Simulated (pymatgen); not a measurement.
# Co₃C: X-ray and neutron lines compared

Co₃C, orthorhombic, space group Pnma (No. 62), with a = 4.939 Å, b = 6.697 Å and c = 4.434 Å (computed by DFT). Both patterns were computed from this one structure by kinematic theory, for Cu Kα₁ radiation (1.5406 Å) and neutrons of 1.5402 Å (nuclear scattering alone). The axis Q = 4π sin θ/λ doesn’t depend on the wavelength, so lines of the same planes stand at the same place.

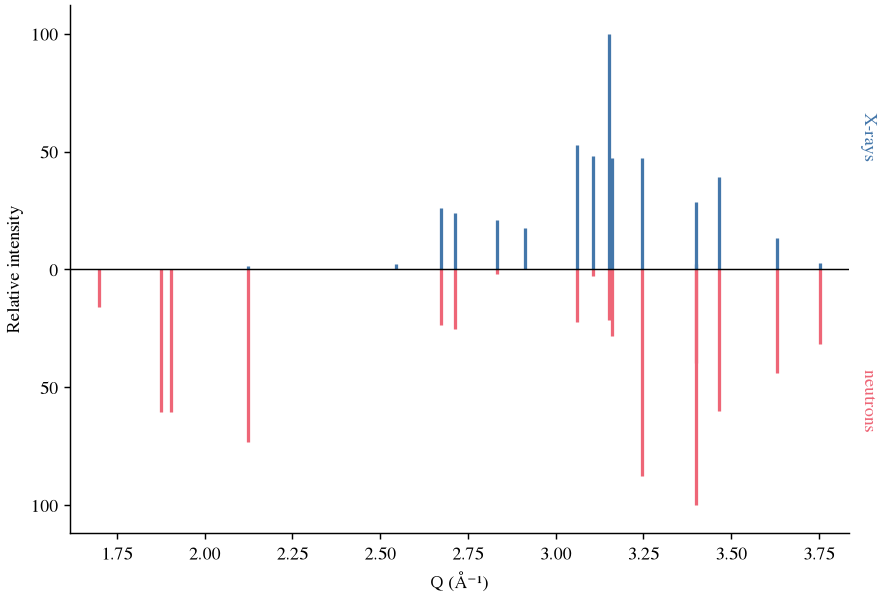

In the range that both cover, (031) (d = 1.994 Å) is the strongest line with X-rays and (131) (d = 1.849 Å) with neutrons. (131) goes from 28 % with X-rays to 100 % with neutrons. (031) goes from 100 % with X-rays to 22 % with neutrons. X-rays scatter from electrons, so Co with 27 of them outweighs C with 6, and the atoms' scattering falls off towards high Q. Neutrons scatter from nuclei, without such a fall-off, and with scattering lengths that have nothing to do with the number of electrons: 2.5 fm for Co and 6.6 fm for C. The X-ray pattern was computed with B factors of 0.4 to 0.5 Å², the neutron pattern with the atoms at rest. Both patterns are scaled to their strongest line in the range shown; lines under about 1 % are missing. The run says nothing on whether this crystal structure is the stable one.

Measured cost of the runs behind these results (pymatgen, Co3C), all on 1 thread of Arm Neoverse V2, shared host:

| run | wall time |
| --- | --- |
| X-ray powder pattern | 1.2 s |
| neutron powder pattern | 1.1 s |
